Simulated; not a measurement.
# Optical response of FeS2 (Marcasite)

Aim: the dielectric function of FeS2 (Marcasite), and the optical constants that follow from it. The cell comes from an older database entry, whose edges can differ from later determinations, mostly by under a per cent.

Calculated with an electronic-structure code; DFT, PBE, plane-wave PAW, default files, scalar-relativistic, independent-particle optical response without local fields.

The database entry behind the starting cell differs from later determinations by our own check (an axis about 0.6 % short against later determinations), so it need not match the best structure at ambient conditions.

## Step 1: The starting structure

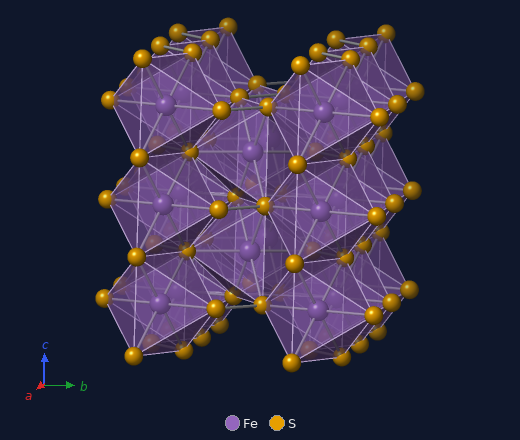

The starting structure, seen slightly off an axis (iron purple, sulfur orange). 2×1×2 cells are drawn. Some periodic images of atoms are drawn too.

Coordinates:

```cif
data_structure
_symmetry_space_group_name_H-M 'Pnnm'
_symmetry_Int_Tables_number 58
_cell_length_a 4.4400
_cell_length_b 5.3900
_cell_length_c 3.3700
_cell_angle_alpha 90.000
_cell_angle_beta 90.000
_cell_angle_gamma 90.000
_cell_volume 80.65
loop_
_atom_site_label
_atom_site_type_symbol
_atom_site_symmetry_multiplicity
_atom_site_Wyckoff_symbol
_atom_site_fract_x
_atom_site_fract_y
_atom_site_fract_z
_atom_site_occupancy
Fe1 Fe 2 a 0.50000 0.50000 0.50000 1
S1 S 4 g 0.70300 0.12500 0.50000 1
```

## Step 2: Spectrum

With the density converged, the vertical transitions are summed over the zone.

input.yaml reads:

```yaml
crystal:
  lattice:
    - [4.44, 0.0, 0.0]
    - [0.0, 5.39, 0.0]
    - [0.0, 0.0, 3.37]
  atoms:
    - { symbol: Fe, position: [0.5, 0.5, 0.5] }
    - { symbol: Fe, position: [0.0, 0.0, 0.0] }
    - { symbol: S, position: [0.703, 0.125, 0.5] }
    - { symbol: S, position: [0.797, 0.625, 0.0] }
    - { symbol: S, position: [0.297, 0.875, 0.5] }
    - { symbol: S, position: [0.203, 0.375, 0.0] }
kpoints:
  mp_grid: { grid: [5, 4, 7] }
scf:
  occupations: { method: fermi_dirac, width: 0.05 }
hamiltonian:
  xc: pbe
  pseudopotentials: { kind: paw }
output:
  optics:
    e_range: [0, 20]
    de: 0.05
    sigma: 0.15
    nscf_kmesh: { grid: [6, 4, 6] }
    bands: { spectra_wanted_up_to: 20 }
```

On the command line:

```sh
$ dft run input.yaml --threads 4 --pin off --max-ram 8192MiB --backend cpu --events-out ev --progress --plain --runs-dir out
```

Numbers of over 12 decimals in the logs are rounded to 6 here.

The program printed:

```text
Engine: dft, x86_64-unknown-linux-gnu
Pseudopotentials: kind: paw
Pseudopotential: Fe, paw, valence charge 16, recommended cutoff 420 eV (normal), Fe.paw
Pseudopotential: S, paw, valence charge 6, recommended cutoff 420 eV (normal), S.paw
Functional definition: PBE
  parameter kappa = 0.804
  parameter beta = 0.066725
  exchange = pbe_x(kappa = kappa, mu = beta*pi^2/3)
  correlation = pbe_c(beta = beta)
Crystal: 6 atoms, lattice volume = 80.649 Å³
Basis set: ecut = 420 eV, 1587 PW (Γ)
Bands: 34, of which v1, the nominal top of the filled ones, is band 28 counted from 1 (27 counted from 0)
Symmetry: 8 space group operations
Space group: Pnnm (ITA 58), of the structure as read, at distance tolerance 4.3e-5 Å
k-points: 36 of 140
Non-local potential: Fe, projectors of the file, l = 0: 3, l = 1: 2, l = 2: 3, l = 3: 1
Non-local potential: S, projectors of the file, l = 0: 2, l = 1: 2, l = 2: 2
PAW form: soft (Blöchl's): semilocal exchange-correlation on the pseudo side does not see the compensation charge
PAW one-centre angular grid: Fe, 590 points (default); XC on 64 Gauss nodes
PAW one-centre angular grid: S, 110 points (default); XC on 64 Gauss nodes
Initial density: superposition of atomic densities (neutral atoms: chi_scale 0, normalization atom), corrected by the library's trained network
Initial wavefunctions: pseudopotential atomic-orbital guess
Functional: x = pbe(κ = 0.804, μ = 0.219515), c = pbe(β = 0.066725)
SCF iter   1: F=—  HF=-12572.408959 eV  |F-HF|=—  |Δ(HF+E_count)|=         —  Δρ=6.43e-3  dr2=1.04e-2  ethr=1.77e-3  ⟨swp⟩=6.6  Hψ=5141  notcnv=0
preconditioner: auto → Resta (q_TF=auto, 2.567 Å⁻¹)  ε∞=13.2  [insulator: Δε(μ)=0.846 eV  Ē_g=7.492 eV  σ=0.050 eV  W_gap=1.00  n_scr=20 (ndim 8)  ℏωp=26.2 eV  f_vac=0.000  D(μ)=0.00/eV (n_scr^D=0)  ε∞_Penn≈13.2]
SCF iter   2: F=—  HF=-12572.405258 eV  |F-HF|=—  |Δ(HF+E_count)|=   3.70e-3  Δρ=3.13e-3  dr2=2.65e-3  ethr=1.85e-5  ⟨swp⟩=2.1  Hψ=2077  notcnv=0
SCF iter   3: F=—  HF=-12572.405252 eV  |F-HF|=—  |Δ(HF+E_count)|=   6.03e-6  Δρ=5.53e-4  dr2=1.76e-4  ethr=4.74e-6  ⟨swp⟩=2.1  Hψ=1936  notcnv=0
SCF iter   4: F=—  HF=-12572.405254 eV  |F-HF|=—  |Δ(HF+E_count)|=   1.79e-6  Δρ=1.10e-4  dr2=7.54e-6  ethr=3.15e-7  ⟨swp⟩=2.4  Hψ=1805  notcnv=0
SCF iter   5: F=—  HF=-12572.405258 eV  |F-HF|=—  |Δ(HF+E_count)|=   4.15e-6  Δρ=4.37e-5  dr2=1.33e-6  ethr=1.35e-8  ⟨swp⟩=2.0  Hψ=1891  notcnv=0
SCF iter   6: F=—  HF=-12572.405258 eV  |F-HF|=—  |Δ(HF+E_count)|=   2.34e-7  Δρ=1.05e-5  dr2=6.95e-8  ethr=2.38e-9  ⟨swp⟩=2.0  Hψ=1759  notcnv=0
SCF iter   7: F=—  HF=-12572.405258 eV  |F-HF|=—  |Δ(HF+E_count)|=   1.65e-8  Δρ=2.70e-6  dr2=3.88e-9  ethr=1.24e-10  ⟨swp⟩=2.8  Hψ=1948  notcnv=0
SCF iter   8: F=—  HF=-12572.405258 eV  |F-HF|=—  |Δ(HF+E_count)|=   1.55e-9  Δρ=7.73e-7  dr2=4.61e-10  ethr=6.93e-12  ⟨swp⟩=2.5  Hψ=2039  notcnv=0
SCF iter   9: F=—  HF=-12572.405258 eV  |F-HF|=—  |Δ(HF+E_count)|=  2.80e-10  Δρ=1.50e-7  dr2=1.86e-11  ethr=1.00e-12  ⟨swp⟩=2.0  Hψ=1752  notcnv=0
SCF iter  10: F=-12572.405258 eV  HF=-12572.405258 eV  |F-HF|=3.64e-12  |Δ(HF+E_count)|=    0.00e0  Δρ=9.76e-8  dr2=6.72e-12  ethr=1.00e-12  ⟨swp⟩=2.2  Hψ=2387  notcnv=0
SCF 1 converged in 10 iterations: F = -12572.405258 eV  dr2 = 6.72e-12
  greatest PAW one-centre occupation: 1.000 electrons in one spin orbital (limit 2), on the Fe atom at site 1 (counted from 0), in its partial waves of l = 0
NSCF: frozen V_eff on 48 k-points
output.optics: what the bands over the 77 summed would add to eps1, eps2 and the energy-loss function is held between a lower and an upper bound (9 Lanczos steps). eps1, eps2 and their loss function (loss_summed_bands) are given on every row as the summed bands alone make them. Along an axis, on a row where the two bounds hold the loss function to about 1 % of the greater of itself and 0.5 % of |1/eps|, its cell (loss_completed) is given, with the completed eps1 and eps2 that it is formed of (a cell that is left empty reads nan in the table and null in the record). The two bounds hold it so along every axis on all 401 rows up to 20.000 eV. [rest of the remark cut]
SCF converged after 10 iterations
Free energy (F): -12572.405258 eV
Harris-Foulkes:  -12572.405258 eV  (|F-HF|=3.64e-12)
Internal energy: -12572.405241 eV  (E = F + TS)
E sigma→0 (E₀):  -12572.405250 eV
Entropy (-TS):   -0.000017 eV (-0.003 meV/atom)
Fermi energy:    13.178829 eV
--- Per-component energies (eV) ---
  E_band       = -481.981413
  E_kinetic    = 1147.280273
  E_local      = -6145.434353  (includes V_loc(G=0)·N_el)
  E_nonlocal   = 540.296384
  E_hartree    = 2623.726843
  E_xc         = -630.501087
  E_vxc        = -662.430897  (∫ρ·V_xc dr)
  E_paw        = -5128.632046  (= ΣΔE_a)
  E_vpaw       = -609.148387  (= ΣTr[D̂ρ^β])
  E_aug_tail   = 0.001657  (compensation charges beyond the density's cutoff)
  E_ewald      = -4979.142911
  E_smearing   = -0.000017  (= −TS)
  E_closure    = 0.000000  (closes the sum)
  Σ components = -12572.405258   (vs F -12572.405258, Δ=0.00e0)
--- Band table (eV; the first three rows and the last of 36) ---
  k-point 0: bands = [... 24 lower, 11.7067, 11.8910, 11.9299, 12.1987, 13.8621, 14.1345, 15.3848, 15.7990, ... 2 higher]
  k-point 1: bands = [... 24 lower, 11.7461, 11.8064, 12.3909, 12.4244, 14.1130, 14.2032, 15.0880, 15.5318, ... 2 higher]
  k-point 2: bands = [... 24 lower, 11.6531, 11.7634, 12.5143, 12.6450, 14.1869, 14.3195, 14.3613, 15.0770, ... 2 higher]
  k-point 35: bands = [... 24 lower, 11.9677, 11.9677, 12.3215, 12.3215, 14.3295, 14.3295, 14.6533, 14.6533, ... 2 higher]
```

The job ended after 35 s (4 threads of Intel Xeon Platinum 8488C (Sapphire Rapids), shared host; peak memory 1.7 GiB).

The column dr2 measures how far the density is from self-consistency, as an energy; F and HF (Harris–Foulkes) agree once it is small.

This run has no spin polarisation, although Fe can carry a moment.

This step gave:

* electronic dielectric constant ε∞, mean over x, y and z (by symmetry where fewer were run): 20.59
* absorption onset, first axis (α over 10⁴ cm⁻¹, or the direct gap if that lies higher): 1.202 eV
* main peak of Im epsilon, first axis: 2.664 eV
* photocurrent from vertical transitions in a film 500 nm thick on a perfect mirror (two passes), AM1.5G, no front reflection, all carriers collected: 39.88 mA/cm²
* least direct gap on the mesh: 1.202 eV
* bands summed: 77
* spectra valid up to: 28.81 eV
* program's estimate of the k-sum error in Im epsilon: 0.04 %
* electrons in the f-sum: 32.56

The Im ε has structure finer than the step of the table below, so its rows give means over 1 eV, whole bins alone (the curve runs from 0 to 20 eV). Peaks (eV: height): E ∥ x 1.4: 16.1, 2.6: 28.5; E ∥ y 2.6: 34.0, 9.2: 8.27; E ∥ z 2.3: 24.5, 4.0: 18.8, 10.0: 7.79.

Table of Im ε by photon energy; means over each step:

```
photon energy (eV)  E ∥ x  E ∥ y  E ∥ z
                 1   5.71   2.17   3.36
                 2   18.0   19.0   16.4
                 3   23.7   25.6   19.2
                 4   15.1   14.2   14.9
                 5   11.5   10.9   7.18
                 6   9.09   7.55   6.57
                 7   6.98   5.01   4.87
                 8   5.89   4.38   5.21
                 9   5.68   6.64   4.20
                10   5.26   7.19   7.30
                11   4.58   5.19   5.60
                12   3.19   2.94   4.67
                13   2.45   2.71   3.72
                14   1.89   2.19   2.91
                15   1.38   1.75   1.96
                16   1.12   1.22   1.40
                17  0.831  0.879   1.02
                18  0.646  0.684  0.767
                19  0.582  0.491  0.556
```

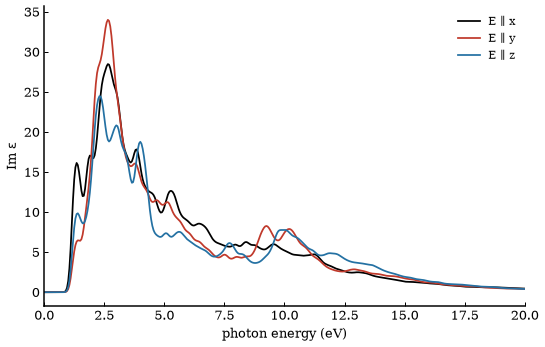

Im ε against photon energy.

Table of Re ε by photon energy:

```
photon energy (eV)   E ∥ x    E ∥ y   E ∥ z
                 0    22.3     20.7    18.7
                 1    31.0     25.7    24.4
                 2    22.7     33.3    26.4
                 3    4.39  -0.0346    7.37
                 4   -1.07    -1.14   0.784
                 5    1.90   -0.412  0.0873
                 6   -1.44    -2.06  -0.260
                 7   -2.10    -1.18   0.639
                 8  -0.657    0.852   0.176
                 9   -1.11     2.77    2.25
                10   -1.83  -0.0996   0.851
                11   -1.80    -3.37   -1.58
                12   -2.54    -2.55   -1.45
                13   -1.87    -1.84   -1.88
                14   -1.85    -1.81   -2.32
                15   -1.53    -1.71   -2.00
                16   -1.23    -1.45   -1.68
                17  -0.998    -1.16   -1.28
                18  -0.718   -0.910   -1.07
                19  -0.531   -0.651  -0.822
                20  -0.372   -0.417  -0.545
```

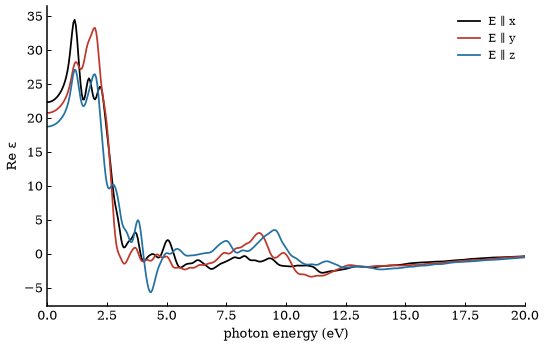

Re ε against photon energy.

The loss function −Im 1/ε at q → 0 has structure finer than the step of the table below, so its rows give means over 2 eV, whole bins alone (the curve runs from 0 to 20 eV). Peaks (eV: height): E ∥ z 8.6: 0.251.

Table of loss function −Im 1/ε at q → 0 by energy loss; means over each step:

```
energy loss (eV)   E ∥ x   E ∥ y   E ∥ z
               2  0.0207  0.0160  0.0230
               4  0.0689  0.0707  0.0776
               6   0.105   0.128   0.161
               8   0.164   0.202   0.203
              10   0.178   0.132   0.142
              12   0.201   0.200   0.194
              14   0.273   0.271   0.221
              16   0.405   0.337   0.299
              18   0.708   0.542   0.460
```

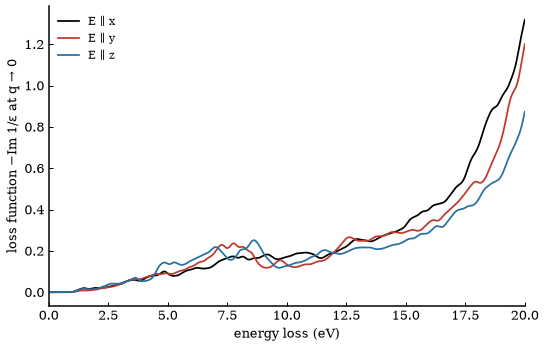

Loss function −Im 1/ε at q → 0 against energy loss.

Values under 1 per cm are given as 1. Absorption coefficient against photon energy:

```
photon energy (eV)  E ∥ x (1/cm)  E ∥ y (1/cm)  E ∥ z (1/cm)
              0.00             1             1             1
              2.00         3.4e5         3.2e5         3.0e5
              4.00         1.2e6         1.1e6         1.2e6
              6.00         1.4e6         1.3e6         1.1e6
              8.00         1.5e6         1.1e6         1.3e6
             10.00         1.9e6         2.0e6         1.9e6
             12.00         2.2e6         2.2e6         2.2e6
             14.00         2.1e6         2.2e6         2.5e6
             16.00         1.9e6         2.1e6         2.2e6
             18.00         1.7e6         1.9e6         2.0e6
             20.00         1.4e6         1.4e6         1.6e6
```

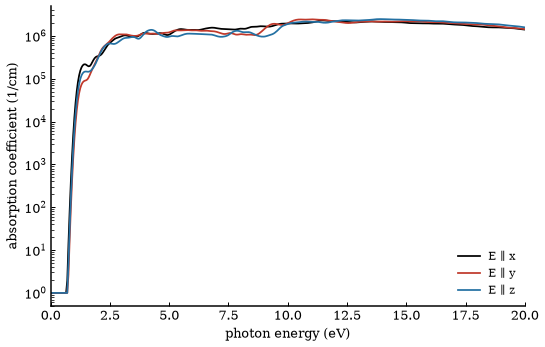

Absorption coefficient, plotted against photon energy.

The reflectivity at normal incidence has structure finer than the step of the table below, so its rows give means over 1 eV, whole bins alone (the curve runs from 0 to 20 eV). Peaks (eV: height): E ∥ x 1.2: 51.3, 2.8: 55.1, 4.0: 51.5, 5.5: 48.0, 12.1: 48.9, 14.9: 50.7, 17.4: 50.3; E ∥ y 2.8: 59.0, 11.7: 52.9, 18.4: 53.9; E ∥ z 2.3: 52.2, 4.3: 57.1, 7.8: 32.0, 19.1: 55.4.

Reflectivity at normal incidence against photon energy; means over each step:

```
photon energy (eV)  E ∥ x (%)  E ∥ y (%)  E ∥ z (%)
                 1       47.5       44.7       43.5
                 2       49.7       52.5       48.8
                 3       53.5       56.2       49.1
                 4       48.5       48.6       50.9
                 5       44.0       45.6       38.8
                 6       44.2       44.2       35.5
                 7       42.5       35.5       27.6
                 8       36.2       25.6       29.2
                 9       37.1       30.8       21.8
                10       40.7       39.7       34.9
                11       42.1       49.8       39.7
                12       48.6       49.7       38.9
                13       46.1       43.0       42.0
                14       49.0       45.3       46.9
                15       49.6       47.9       50.3
                16       48.3       51.6       51.7
                17       49.9       52.4       52.4
                18       47.0       52.0       53.2
                19       42.7       51.7       54.4
```

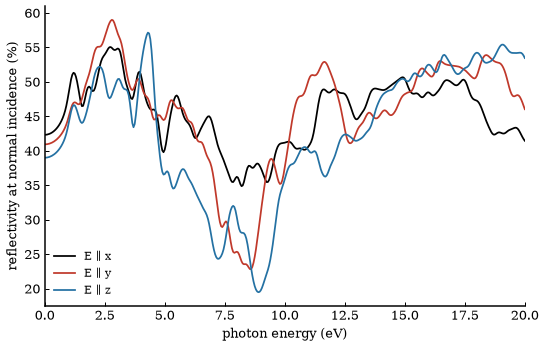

Reflectivity at normal incidence, plotted against photon energy.

At chosen wavelengths:

```
wavelength (nm)   n x    k x  R (%) x   1/α x   n y    k y  R (%) y   1/α y
           1064  5.90  0.800     51.1  106 nm  5.31  0.301     46.8  281 nm
            800  4.94  1.285     46.5   50 nm  5.37  0.616     47.5  103 nm
            532  5.31  2.258     52.7   19 nm  5.48  2.626     55.2   16 nm
            405  3.69  3.266     54.8  9.9 nm  3.42  3.489     56.9  9.2 nm
            365  3.10  2.804     49.7   10 nm  2.86  2.960     51.7  9.8 nm
            308  2.66  2.865     50.7  8.6 nm  2.55  2.757     49.5  8.9 nm
            248  2.52  2.110     40.2  9.4 nm  2.30  2.388     44.6  8.3 nm
```

Rows near the edge hang on the gap, which this functional as a rule makes too small, and phonon-assisted absorption is left out.

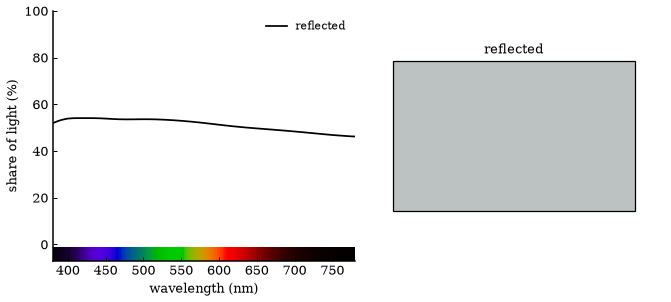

Light reflected across the visible range, with the colour that it makes of daylight (sRGB).

In reflection the computed colour is light grey: x = 0.308, y = 0.327, luminous reflectivity 53 %.

The f-sum over the summed bands holds 32.6 of the cell's 56 electrons outside the frozen cores. Up to 20 eV the strength has a mean oscillator energy of 4.6 eV, well above the main peak, so higher transitions carry much of it.

## Step 3: Summary of results

| Quantity | Value |
| --- | --- |
| electronic dielectric constant ε∞, mean over x, y and z (by symmetry where fewer were run) (independent particles) | 20.6 |
| absorption onset, first axis (α over 10⁴ cm⁻¹, or the direct gap if that lies higher) | 1.20 eV |
| main peak of Im epsilon, first axis | 2.66 eV |
| photocurrent from vertical transitions in a film 500 nm thick on a perfect mirror (two passes), AM1.5G, no front reflection, all carriers collected | 39.9 mA/cm² |

In words: At this level (PBE, independent particles) FeS2 has a mean ε∞ = 20.6 and n = 5.11 at 1550 nm (E ∥ x); absorption sets in near 1.2 eV, and Im ε peaks at 2.7 eV (E ∥ x). Lines 0.15 eV wide carry a tail of absorption under the direct gap, past the threshold already at 0.98 eV. Absorption passes 10⁴ cm⁻¹ from the direct gap on, 1.20 eV, in the infrared, so it absorbs across the visible. Distinct maxima of Im ε, read by a parabola through the highest points, lie at 1.36 eV (16), 2.66 eV (28), 3.83 eV (18) and 5.27 eV (13) for E ∥ x. The static values by axis are 22.31 (x), 20.73 (y), 18.72 (z). The f-sum over the summed bands holds 32.6 of the cell's 56 electrons outside the frozen cores. Up to 20 eV the strength has a mean oscillator energy of 4.6 eV, well above the main peak, so higher transitions carry much of it. In reflection the computed colour is light grey: x = 0.308, y = 0.327, luminous reflectivity 53 %. Excitons and phonon-assisted transitions are missing, and so are local fields; PBE gaps are as a rule too small, which pulls the onset down and ε∞ up. In the base run ε includes the program's bounded estimate of what the bands above those summed add. The run has no spin polarisation; magnetic order or correlation, untested here, could change the spectrum.

[Logs are printed without paths, hosts, clocks, repeated set-up lines and the standing remarks that a program may print on its own settings, such as how far it seeks lower states.]

[Hosts, paths, dates, database ids (printed as entryN), source tags and the programs' standing remarks are cut or masked in the printed files.]
